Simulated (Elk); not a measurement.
**GaGe: 6 runs along one coordinate**

System: GaGe (2 atoms in the cell).
Method: Kohn-Sham DFT of a periodic cell, PBEsol, APW+lo converged, no spin polarisation (Elk 11.2.3 (patched build)).

The 6 runs differ only in the geometry, by an even scaling of the cell at fixed fractional positions. The structure derives from a Materials Project entry.

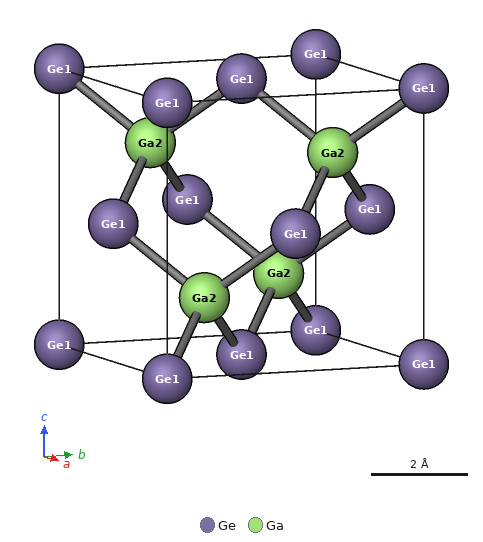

Figure 1. The structure of run 4 (ball-and-stick view of the cell 4 times as large as that of the calculation, set on its symmetry axes, seen slightly off an axis; atoms are numbered from 1 in the order of the input). An atom can appear more than once, as a periodic image.

**The input (elk.in) of run 4**
```
tasks
  0

xctype
  22

rgkmax
  10.0

gmaxvr
  20.0

lmaxapw
  10

lmaxo
  8

nrmtscf
  1.5

nxlo
  2

lorbcnd
  .true.

nempty
  8

epspot
  1e-06

epsengy
  1e-05

maxscl
  120

stype
  3

swidth
  0.001837466

tforce
  .true.

sppath
  './'

avec
  0.00000000000 5.51239834048 5.51239834048
  5.51239834048 0.00000000000 5.51239834048
  5.51239834048 5.51239834048 0.00000000000

atoms
  2
  'Ge.in'
  1
  0.0000000000 0.0000000000 0.0000000000   0.000 0.000 0.000
  'Ga.in'
  1
  0.2500000000 0.2500000000 0.2500000000   0.000 0.000 0.000

ngridk
  8 8 8
```

**Species file Ge.in of run 4**
```
 'Ge'                                       : spsymb
 'germanium'                                : spname
  -32.0000                                  : spzn
   132414.6196                              : spmass
  0.353553E-06    2.2200    46.1060    500    : rminsp, rmt, rmaxsp, nrmt
  12                                        : nstsp
   1   0   1   2.00000  T                   : nsp, lsp, ksp, occsp, spcore
   2   0   1   2.00000  T
   2   1   1   2.00000  T
   2   1   2   4.00000  T
   3   0   1   2.00000  T
   3   1   1   2.00000  T
   3   1   2   4.00000  T
   3   2   2   4.00000  F
   3   2   3   6.00000  F
   4   0   1   2.00000  F
   4   1   1   1.00000  F
   4   1   2   1.00000  F
   1                                        : apword
    0.1500   0  F                           : apwe0, apwdm, apwve
   0                                        : nlx
   5                                        : nlorb
   0   2                                    : lorbl, lorbord
    0.1500   0  F                           : lorbe0, lorbdm, lorbve
    0.1500   1  F
   1   2                                    : lorbl, lorbord
    0.1500   0  F                           : lorbe0, lorbdm, lorbve
    0.1500   1  F
   2   2                                    : lorbl, lorbord
    0.1500   0  F                           : lorbe0, lorbdm, lorbve
    0.1500   1  F
   2   2                                    : lorbl, lorbord
    0.1500   0  F                           : lorbe0, lorbdm, lorbve
   -1.0759   0  T
   0   2                                    : lorbl, lorbord
    0.1500   0  F                           : lorbe0, lorbdm, lorbve
   -0.4380   0  T
```

**Species file Ga.in of run 4**
```
 'Ga'                                       : spsymb
 'gallium'                                  : spname
  -31.0000                                  : spzn
   127097.2539                              : spmass
  0.359211E-06    2.2200    55.5610    500    : rminsp, rmt, rmaxsp, nrmt
  11                                        : nstsp
   1   0   1   2.00000  T                   : nsp, lsp, ksp, occsp, spcore
   2   0   1   2.00000  T
   2   1   1   2.00000  T
   2   1   2   4.00000  T
   3   0   1   2.00000  T
   3   1   1   2.00000  T
   3   1   2   4.00000  T
   3   2   2   4.00000  F
   3   2   3   6.00000  F
   4   0   1   2.00000  F
   4   1   1   1.00000  F
   1                                        : apword
    0.1500   0  F                           : apwe0, apwdm, apwve
   0                                        : nlx
   4                                        : nlorb
   0   2                                    : lorbl, lorbord
    0.1500   0  F                           : lorbe0, lorbdm, lorbve
    0.1500   1  F
   1   2                                    : lorbl, lorbord
    0.1500   0  F                           : lorbe0, lorbdm, lorbve
    0.1500   1  F
   2   2                                    : lorbl, lorbord
    0.1500   0  F                           : lorbe0, lorbdm, lorbve
    0.1500   1  F
   2   2                                    : lorbl, lorbord
    0.1500   0  F                           : lorbe0, lorbdm, lorbve
   -0.7036   0  T
```

Command:
```bash
OMP_NUM_THREADS=2 elk
```

Run 2 differs from it as follows:
```diff
-  0.00000000000 5.51239834048 5.51239834048
-  5.51239834048 0.00000000000 5.51239834048
-  5.51239834048 5.51239834048 0.00000000000
+  0.00000000000 5.40212066204 5.40212066204
+  5.40212066204 0.00000000000 5.40212066204
+  5.40212066204 5.40212066204 0.00000000000
```

**Results, with one run withheld**

```tsv
run	volume per atom (Å³)	free energy per atom, from the lowest run given (meV)
1	22.875	0.00
2	23.361	?
3	23.848	1.99
4	24.821	16.34
5	25.308	27.31
6	25.795	40.37
```

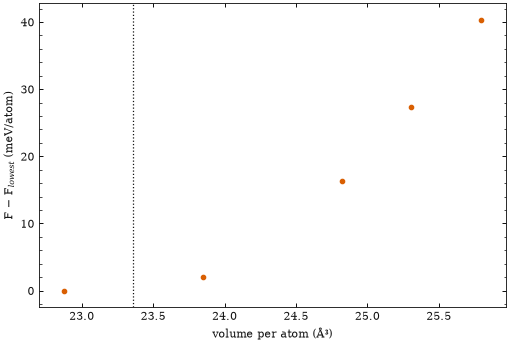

Figure 2. Free energy per atom of the runs given; the dotted line marks run 2.

Fit the runs given and predict run 2.

A cubic polynomial in V^(−2/3) (the Birch–Murnaghan form), fitted to the 5 runs given, misses them by at most 0.01 meV per atom. With x = V^(−2/3) − 0.11857 Å⁻², it reads F = 10.304 − 5160.8 x + 5.8341e+05 x² + 2.3653e+06 x³ (meV per atom). At run 2 it gives −0.75 meV per atom, and the run itself gives −0.70. The fit has its minimum at 23.216 Å³ per atom, where V d²F/dV² gives 56.9 GPa: the bulk modulus at this level, since symmetry fixes the shape and the positions.

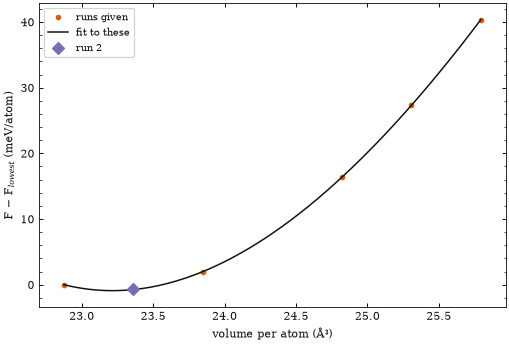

Figure 3. The fit and the withheld run.

**End of the output (run 2)**
```
[...]
 interstitial                :    3.561321183
 muffin-tins (core leakage)
  species : 1 (Ge)
   atom 1                    :    30.10255557     (  0.9341354321E-03)
  species : 2 (Ga)
   atom 1                    :    29.33612324     (  0.1946612912E-02)
 total in muffin-tins        :    59.43867882
 total calculated charge     :    62.99715228
 total charge                :    63.00000000
 error                       :   0.2847717942E-02

┌──────────────────────────────┐
│ Self-consistent loop stopped │
└──────────────────────────────┘

Warning : core states of species 1 leak from the muffin-tin :   0.9341354321E-03

Warning : core states of species 2 leak from the muffin-tin :   0.1946612912E-02

Wrote STATE.OUT

Warning : forces can be off the total's slope at a low rgkmax or by a GGA

Forces :
 species :    1 (Ge)
  atom :    1
   Hellmann-Feynman          :    -0.00000000    0.00000000    0.00000000
   IBS                       :     0.00000000   -0.00000000   -0.00000000
   total force               :    -0.00000000   -0.00000000    0.00000000
   total magnitude           :     0.00000000
 species :    2 (Ga)
  atom :    1
   Hellmann-Feynman          :    -0.00000000    0.00000000    0.00000000
   IBS                       :     0.00000000   -0.00000000   -0.00000000
   total force               :     0.00000000    0.00000000    0.00000000
   total magnitude           :     0.00000000
```

The program warns: core states of species 1 leak from the muffin-tin; core states of species 2 leak from the muffin-tin; forces can be off the total's slope: 2 to 8 per cent in diamond at rgkmax 7 and under, 4e-4 Ha/bohr in iron by PBE: check them with a larger rgkmax.

Time and hardware: 6 timed runs behind this (PBEsol equation of state; inputs of 2 atoms) took 2.5 to 3.1 min of wall time each (median 2.8 min), on 2 threads of Arm Neoverse V1. The hosts were shared, so the times are rough.
